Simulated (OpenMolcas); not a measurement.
Run report: Cu³⁺, multiconfigurational calculation

System: Cu³⁺, among 6 point charges of −1.5 e at 1.88 Å, octahedron (Oh), whose field is part of the energies.
Method: state-averaged CASSCF, active space 8 electrons in the shell 3d, basis ANO-RCC-VTZP, DKH2 scalar Hamiltonian, spin-orbit coupling by RASSI with atomic mean-field integrals (OpenMolcas).

Input:
```
&GATEWAY
Coord
1

Cu 0.0 0.0 0.0
Basis=ANO-RCC-VTZP
Group=XYZ
NoMove
AngMom=0.0 0.0 0.0
AMFI
XField
3 Angstrom 0
1.880000 0.000000 0.000000 -1.500000
0.000000 1.880000 0.000000 -1.500000
0.000000 0.000000 1.880000 -1.500000
&SEWARD
&RASSCF
FileOrb=start.orb
Symmetry=1
Spin=3
nActEl=8 0 0
Inactive=3 6
Ras2=5 0
CIRoot=10 10 1
SDav=10
CIMx=300
Iter=120 100
PrWF=0.3
OrbListing=Nothing
MaxOrb=0
>>> COPY $Project.JobIph JOB001
&RASSCF
FileOrb=start.orb
Symmetry=1
Spin=1
nActEl=8 0 0
Inactive=3 6
Ras2=5 0
CIRoot=15 15 1
SDav=15
CIMx=300
Iter=120 100
PrWF=0.3
OrbListing=Nothing
MaxOrb=0
>>> COPY $Project.JobIph JOB002
&RASSI
NrOfJobIphs=2 10 15
1 2 3 4 5 6 7 8 9 10
1 2 3 4 5 6 7 8 9 10 11 12 13 14 15
IphNames
JOB001
JOB002
EJob
SpinOrbit
DIPRint=1.0
SOCoupling=1000.0
Subsets=2
Property=9
'ANGMOM' 1 'ANGMOM' 2 'ANGMOM' 3 'MLTPL  1' 1 'MLTPL  1' 2 'MLTPL  1' 3
'AMFI' 1 'AMFI' 2 'AMFI' 3
SOProperty=3
'ANGMOM' 1 'ANGMOM' 2 'ANGMOM' 3
```

The file start.orb holds starting orbitals from an earlier step. A driver script formed the levels outside the program, from RASSI's spin-orbit matrix and the active-space energies, averaged over the components of each term or state.

Command:
```bash
OMP_NUM_THREADS=1 MOLCAS_MEM=1689 MOLCAS_PROJECT=a pymolcas a.inp > a.log  # once for each step of the input, in one work folder
```

The program's output (extracts):
```
--- SEWARD ---
Basis set label: CU.ANO-RCC...6S5P3D2F1G.

      Electronic valence basis set:
      ------------------
      Associated Effective Charge  29.000000 au
      Associated Actual Charge     29.000000 au
      Nuclear Model: Point charge

      Shell  nPrim  nBasis  Cartesian Spherical Contaminant
         s      21       6        X
         p      15       5        X
         d      10       3                 X
         f       6       2                 X
         g       4       1                 X
                  Relativistic Douglas-Kroll-Hess integrals:
                    - DKH order of Hamiltonian: 2
                    - DKH order of Properties : 0
                  Atomic mean-field integrals
--- RASSCF ---
Wave function specifications:
      -----------------------------

      Number of closed shell electrons          18
      Number of electrons in active shells       8
      Max number of holes in RAS1 space          0
      Max nr of electrons in RAS3 space          0
      Number of inactive orbitals                9
      Number of active orbitals                  5
      Number of secondary orbitals              45
      Spin quantum number                      1.0
      State symmetry                             1
Orbital specifications:
      -----------------------

      Symmetry species                           1   2
                                                ag  au
      Frozen orbitals                            0   0
      Inactive orbitals                          3   6
      Active orbitals                            5   0
      RAS1 orbitals                              0   0
      RAS2 orbitals                              5   0
      RAS3 orbitals                              0   0
      Secondary orbitals                        22  23
      Deleted orbitals                           0   0
      Number of basis functions                 30  29
      Number of CSFs                            10
      Number of root(s) required                10
      Iter CI   SX   CI       RASSCF       Energy    max ROT     max BLB   max BLB  Level Ln srch  Step   QN
          iter iter root      energy       change     param      element    value   shift minimum  type update
 Nr of preliminary CI iterations:   1
      Total energies have been shifted. Add                -1000.00 au
        1   1    9    0  -658.07456241    0.00E+00   1.58E-01*   8  16 1  7.72E-01*  0.00   0.00    SX    NO
        2   1   10    0  -658.43644146   -3.62E-01* -5.57E-02    4  10 2  4.62E-01*  0.02   0.00    SX    NO
        3   1   10    0  -658.49986889   -6.34E-02* -5.55E-02    4  10 2 -2.72E-01*  0.00   0.00    SX    NO
        4   1   10    0  -658.52528441   -2.54E-02* -4.12E-02    4  10 2  2.13E-01*  0.00   0.00    SX    NO
        5   1   10    0  -658.53714691   -1.19E-02* -1.66E-02    4  10 2 -1.62E-01*  0.00   0.56    LS   YES
        6   1    9    0  -658.55565301   -1.85E-02*  2.32E-03    4  12 1  1.19E-02*  0.00   1.08    QN   YES
        7   1    7    0  -658.55578630   -1.33E-04* -3.79E-05    5  11 2  6.22E-04*  0.00   0.98    QN   YES
        8   1    5    0  -658.55578645   -1.52E-07* -5.09E-06    3  11 1 -7.17E-05   0.00   1.08    QN   YES
        9   1    4    0  -658.55578646   -2.08E-09  -6.59E-07    5  13 1  3.14E-06   0.00   1.06    QN   YES
      Convergence after  9 iterations
       10   1    4    0  -658.55578646   -1.52E-11  -6.59E-07    6  12 2 -1.49E-07   0.00   1.06    QN   YES
      Natural orbitals and occupation numbers for root  1
      sym 1:   2.000000   2.000000   1.000000   2.000000   1.000000
      Natural orbitals and occupation numbers for root  2
      sym 1:   2.000000   1.729987   1.729987   1.270013   1.270013
      Natural orbitals and occupation numbers for root  3
      sym 1:   2.000000   1.250063   1.250063   1.749937   1.749937
::    RASSCF root number  1 Total energy:  -1658.59748672
::    RASSCF root number  2 Total energy:  -1658.58831051
::    RASSCF root number  3 Total energy:  -1658.58831051
::    RASSCF root number  4 Total energy:  -1658.58831051
::    RASSCF root number  5 Total energy:  -1658.58105284
::    RASSCF root number  6 Total energy:  -1658.58105284
::    RASSCF root number  7 Total energy:  -1658.58105284
::    RASSCF root number  8 Total energy:  -1658.48409592
::    RASSCF root number  9 Total energy:  -1658.48409592
::    RASSCF root number 10 Total energy:  -1658.48409592
--- RASSCF ---
Wave function specifications:
      -----------------------------

      Number of closed shell electrons          18
      Number of electrons in active shells       8
      Max number of holes in RAS1 space          0
      Max nr of electrons in RAS3 space          0
      Number of inactive orbitals                9
      Number of active orbitals                  5
      Number of secondary orbitals              45
      Spin quantum number                      0.0
      State symmetry                             1
Orbital specifications:
      -----------------------

      Symmetry species                           1   2
                                                ag  au
      Frozen orbitals                            0   0
      Inactive orbitals                          3   6
      Active orbitals                            5   0
      RAS1 orbitals                              0   0
      RAS2 orbitals                              5   0
      RAS3 orbitals                              0   0
      Secondary orbitals                        22  23
      Deleted orbitals                           0   0
      Number of basis functions                 30  29
      Number of CSFs                            15
      Number of root(s) required                15
      Iter CI   SX   CI       RASSCF       Energy    max ROT     max BLB   max BLB  Level Ln srch  Step   QN
          iter iter root      energy       change     param      element    value   shift minimum  type update
 Nr of preliminary CI iterations:   1
      Total energies have been shifted. Add                -1000.00 au
        1   1    6    0  -658.45681351    0.00E+00   3.44E-03    4  12 1 -1.12E-02*  0.00   0.00    SX    NO
        2   1    9    0  -658.45691440   -1.01E-04*  1.40E-03    6  10 2 -8.73E-03*  0.00   0.00    SX    NO
        3   1    8    0  -658.45692961   -1.52E-05* -1.23E-03    6  10 2  5.70E-03*  0.00   0.00    SX    NO
        4   1    8    0  -658.45693860   -8.99E-06* -9.66E-04    6  10 2 -4.76E-03*  0.00   0.00    SX    NO
        5   1    8    0  -658.45694435   -5.75E-06*  4.28E-04    6  10 2  3.77E-03*  0.00   0.56    LS   YES
        6   1    5    0  -658.45695453   -1.02E-05* -2.29E-06    3  11 1  1.57E-05   0.00   1.00    QN   YES
        7   1    3    0  -658.45695453   -2.90E-10  -3.31E-07    3  11 1  4.01E-06   0.00   1.16    QN   YES
      Convergence after  7 iterations
        8   1    3    0  -658.45695453   -5.46E-12  -3.31E-07    3  11 1 -2.11E-07   0.00   1.16    QN   YES
      Natural orbitals and occupation numbers for root  1
      sym 1:   1.848655   1.640503   1.277586   1.955669   1.277586
      Natural orbitals and occupation numbers for root  2
      sym 1:   1.277586   1.989381   1.277586   1.674216   1.781230
      Natural orbitals and occupation numbers for root  3
      sym 1:   1.374181   1.985943   1.440863   1.647031   1.551982
::    RASSCF root number  1 Total energy:  -1658.50596470
::    RASSCF root number  2 Total energy:  -1658.50596470
::    RASSCF root number  3 Total energy:  -1658.49998170
::    RASSCF root number  4 Total energy:  -1658.49998170
::    RASSCF root number  5 Total energy:  -1658.49998170
::    RASSCF root number  6 Total energy:  -1658.45769175
::    RASSCF root number  7 Total energy:  -1658.45576476
::    RASSCF root number  8 Total energy:  -1658.45576476
::    RASSCF root number  9 Total energy:  -1658.45576476
::    RASSCF root number 10 Total energy:  -1658.45319748
::    RASSCF root number 11 Total energy:  -1658.45319748
::    RASSCF root number 12 Total energy:  -1658.45058597
::    RASSCF root number 13 Total energy:  -1658.45058597
::    RASSCF root number 14 Total energy:  -1658.45058597
::    RASSCF root number 15 Total energy:  -1658.25930454
--- RASSI ---
SPIN-FREE ENERGIES:
  (Shifted by EMIN (a.u.) =      -1658.5974867240)

 SF State       Relative EMIN(au)   Rel lowest level(eV)    D:o, cm**(-1)      L_eff

     1             0.0000000000        0.0000000000              0.0000         3.0
     2             0.0091762104        0.2496974054           2013.9454         3.0
     3             0.0091762104        0.2496974054           2013.9454         3.0
     4             0.0091762104        0.2496974054           2013.9454         3.0
     5             0.0164338802        0.4471886607           3606.8198         3.0
     6             0.0164338802        0.4471886607           3606.8198         3.0
     7             0.0164338802        0.4471886607           3606.8198         3.0
    11             0.0915220233        2.4904411262          20086.7623         2.1
    12             0.0915220233        2.4904411262          20086.7623         2.1
    13             0.0975050271        2.6532469540          21399.8799         2.0
    14             0.0975050271        2.6532469540          21399.8799         2.0
    15             0.0975050271        2.6532469540          21399.8799         2.0
    10             0.1133908019        3.0855209062          24886.4044         1.0
     8             0.1133908019        3.0855209062          24886.4044         1.0
     9             0.1133908019        3.0855209062          24886.4044         1.0
    16             0.1397949694        3.8040149087          30681.4494         4.0
    17             0.1417219597        3.8564509841          31104.3749         4.0
    18             0.1417219597        3.8564509841          31104.3749         4.0
    19             0.1417219597        3.8564509841          31104.3749         4.0
    20             0.1442892437        3.9263103410          31667.8286         4.0
    21             0.1442892437        3.9263103410          31667.8286         4.0
    22             0.1469007570        3.9973732380          32240.9895         4.0
    23             0.1469007570        3.9973732380          32240.9895         4.0
    24             0.1469007570        3.9973732380          32240.9895         4.0
    25             0.3381821822        9.2024059815          74222.4098         0.0
     Dipole printing threshold changed to   1.00000000E+00
Eigenvalues of complex Hamiltonian:
   -----------------------------------
  (Shifted by EMIN (a.u.) =      -1658.5974867240)

 SO State       Relative EMIN(au)   Rel lowest level(eV)    D:o, cm**(-1)     J-value

     1            -0.0028458705        0.0000000000              0.0000         3.0
     2            -0.0028458705        0.0000000000              0.0000         2.9
     3            -0.0028458705        0.0000000000              0.0000         3.2
     4             0.0047978307        0.2079957049           1677.5985         3.5
     5             0.0047978307        0.2079957049           1677.5985         2.8
     6             0.0059302247        0.2388097140           1926.1302         3.5
     7             0.0059302247        0.2388097140           1926.1302         3.5
     8             0.0059302247        0.2388097140           1926.1302         1.9
     9             0.0101979134        0.3549394403           2862.7797         3.2
    10             0.0110912092        0.3792472584           3058.8354         2.3
    11             0.0110912092        0.3792472584           3058.8354         2.3
    12             0.0110912092        0.3792472584           3058.8354         2.3
    13             0.0112097638        0.3824732924           3084.8551         2.4
    14             0.0154857438        0.4988286351           4023.3243         2.5
    15             0.0154857438        0.4988286351           4023.3243         2.7
    16             0.0154857438        0.4988286351           4023.3243         2.4
    17             0.0208439276        0.6446322462           5199.3097         1.7
    18             0.0208439276        0.6446322462           5199.3097         2.0
    19             0.0208439276        0.6446322462           5199.3097         2.0
    20             0.0221257108        0.6795113438           5480.6286         1.3
    21             0.0221257108        0.6795113438           5480.6286         2.0
    22             0.0905878753        2.5424617439          20506.3369         1.9
    23             0.0905878753        2.5424617438          20506.3369         1.2
    24             0.0956774244        2.6809554299          21623.3638         1.7
    25             0.0956774244        2.6809554299          21623.3638         1.8
    26             0.0956774244        2.6809554299          21623.3638         1.2
    27             0.1128622217        3.1485775863          25394.9909         2.0
    28             0.1128622217        3.1485775863          25394.9909         1.0
    29             0.1136506716        3.1700324016          25568.0356         1.8
    30             0.1136506716        3.1700324016          25568.0356         1.0
    31             0.1136506716        3.1700324016          25568.0356         1.8
    32             0.1154272803        3.2183763872          25957.9562         0.7
    33             0.1154272803        3.2183763872          25957.9562         0.7
    34             0.1154272803        3.2183763872          25957.9562         0.9
    35             0.1170116677        3.2614897654          26305.6890         0.0
    36             0.1399255546        3.8850083919          31334.7059         3.2
    37             0.1418460500        3.9372677345          31756.2059         1.6
    38             0.1418460500        3.9372677345          31756.2059         3.8
    39             0.1418460500        3.9372677345          31756.2059         3.8
    40             0.1444385209        4.0078124620          32325.1875         2.8
    41             0.1444385209        4.0078124620          32325.1875         3.5
Weights of the five most important spin-orbit-free states for each spin-orbit state.

 SO State  Total energy (au)           Spin-free states, spin, and weights
 -------------------------------------------------------------------------------------------------------
    1        -0.002846       1 1.0  0.8125    2 1.0  0.0791    4 1.0  0.0636    3 1.0  0.0379    6 1.0  0.0029
    2        -0.002846       1 1.0  0.8125    4 1.0  0.0896    3 1.0  0.0706    2 1.0  0.0204    5 1.0  0.0031
    3        -0.002846       1 1.0  0.8125    2 1.0  0.0811    3 1.0  0.0721    4 1.0  0.0274    6 1.0  0.0031
    4         0.004798       4 1.0  0.5306    2 1.0  0.1533    3 1.0  0.1373    6 1.0  0.0930    7 1.0  0.0554
    5         0.004798       3 1.0  0.4102    2 1.0  0.3942    5 1.0  0.0892    7 1.0  0.0630    6 1.0  0.0254
    6         0.005930       4 1.0  0.3826    3 1.0  0.2169    2 1.0  0.1714    5 1.0  0.1003    7 1.0  0.0705
    7         0.005930       4 1.0  0.3862    2 1.0  0.2132    3 1.0  0.1716    5 1.0  0.1015    7 1.0  0.0681
    8         0.005930       2 1.0  0.3864    3 1.0  0.3824    6 1.0  0.1121    7 1.0  0.0897    5 1.0  0.0265
    9         0.010198       5 1.0  0.3330    6 1.0  0.3330    7 1.0  0.3330   16 0.0  0.0010   10 1.0  0.0000
   10         0.011091       4 1.0  0.3399    3 1.0  0.3096    1 1.0  0.1774    5 1.0  0.0725    7 1.0  0.0442
   11         0.011091       4 1.0  0.3347    2 1.0  0.3107    1 1.0  0.1774    5 1.0  0.0517    6 1.0  0.0493
   12         0.011091       2 1.0  0.3388    3 1.0  0.3358    1 1.0  0.1774    6 1.0  0.0674    7 1.0  0.0567
```

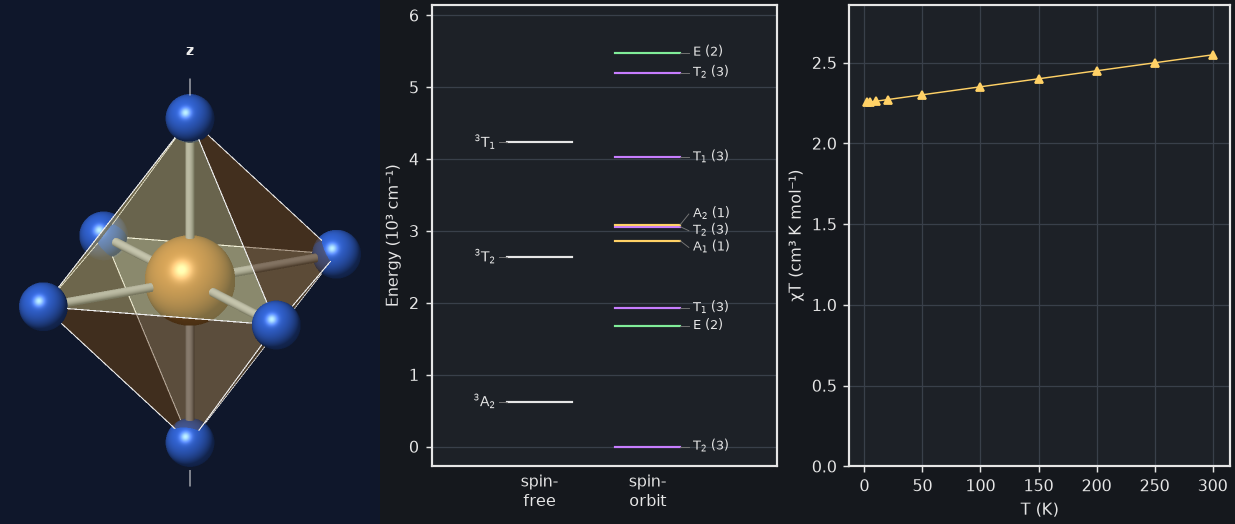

Fig. 1: Cu³⁺ (3d⁸) among 6 point charges of −1.5 e at 1.88 Å, arranged as: octahedron (Oh), with its levels and susceptibility. Labels give the representation in O, Td, D4 or D3 as the site allows (double group for half-integer spin) where it could be assigned and, in brackets, the degeneracy; spin-free states, where drawn, share the zero of the spin-orbit levels. Powder susceptibility by Van Vleck's formula. The ground level is T₂, 3-fold degenerate, 100 % from states of spin multiplicity 3. The next level lies at 1,680 cm⁻¹ (E). The lowest spin-free state is ³A₂, from the free-ion F term; of the same spin there follow at 2,010 cm⁻¹ (³T₂) and 3,610 cm⁻¹ (³T₁) above it. A ligand-field fit to the spin-free states gives |10Dq| = 1,950 cm⁻¹, B = 1,490 and C = 5,560 cm⁻¹ (rms misfit 40 cm⁻¹). χT is 2.25 cm³ K mol⁻¹ at 2 K and 2.55 at 300 K, an effective moment of 4.52 μB.

Key numbers:

```tsv
quantity	value
outcome	converged
energy of the lowest spin-free term	−1658.59749 hartree
energy of the lowest spin-orbit level	−1658.60033 hartree
largest spread among components of a term	0.0 cm⁻¹
hardware	1 thread of Arm Neoverse V2, 24 GiB of memory available, shared host
wall time	4.4 s
```

Notes:

Without dynamic correlation the splittings between terms come out too large, often by 20 to 50 %. Limits: point charges lack covalency, field too small at true ligand charges.
